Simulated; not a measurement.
# Formation energy of Li_i in LiF

A Li interstitial, placed in a void with 8 neighbours (Li_i) in LiF (Fm3̄m), in a supercell of 54 atoms, by HSE06. Formation energies are given under F-rich conditions. Each straight piece belongs to one charge state, whose charge is the slope; dots mark the transition levels.

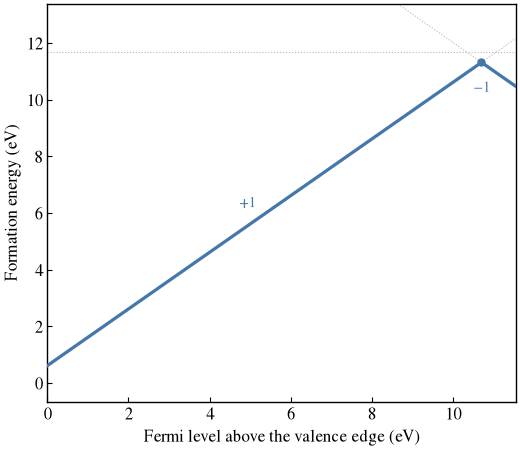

From the valence edge to the conduction edge the lowest charge state goes +1 → −1. The transition level is ε(+1/−1) = 10.70 eV above the valence edge. 0 is never the lowest state: the defect goes from +1 straight to −1, which is called negative-U behaviour.

Charge states from +1 to −1 were run. Only this site was run; in some charge states another one may be lower. The corrections for finite cell size reach 0.46 eV. The gap is 11.55 eV in HSE06; for gaps this wide it too falls short as a rule. Each limit is set by that element alone; where another compound of these elements is stable, the true range is narrower.

Values given without a source come from calculations.

Wall times in the study that this comes from, which may hold more runs than are used here, all on 8 threads of Arm Neoverse V2, shared host:

| run | level | formula | atoms | charge | k-mesh | cutoff | runs | wall time |
| --- | --- | --- | --- | --- | --- | --- | --- | --- |
| relaxation of atoms, from a saved state | HSE06 | Li28F27 | 55 | -1 | 1×1×1 | 420 eV | 1 | 33 s |
| relaxation of atoms, from a saved state | HSE06, spin-polarised | Li28F27 | 55 | 0 | 1×1×1 | 420 eV | 1 | 29 s |
| relaxation of atoms, from a saved state | HSE06 | Li28F27 | 55 | +1 | 1×1×1 | 420 eV | 1 | 21 s |
| SCF, from a saved state | HSE06 | Li28F27 | 55 | -1 | 1×1×1 | 420 eV | 2 | 12 to 32 s each |
| SCF and fields at the nuclei, from a saved state | HSE06, spin-polarised | Li28F27 | 55 | 0 | 1×1×1 | 420 eV | 1 | 26 s |
| SCF, from a saved state | HSE06 | Li28F27 | 55 | +1 | 1×1×1 | 420 eV | 2 | 9.7 to 27 s each |
| SCF and bands | HSE06 | LiF | 2 | 0 | 3×3×3 | 420 eV | 2 | 5.1 to 79 s each |
| SCF, from a saved state | HSE06, spin-polarised | Li28F27 | 55 | 0 | 1×1×1 | 420 eV | 1 | 77 s |
| place-levels (post-processing) | HSE06 | Li28F27 | 55 | 0 | – | – | 1 | 0.13 s |

Each time is that of one step. Some steps read the files of earlier runs, which need not all be listed here.
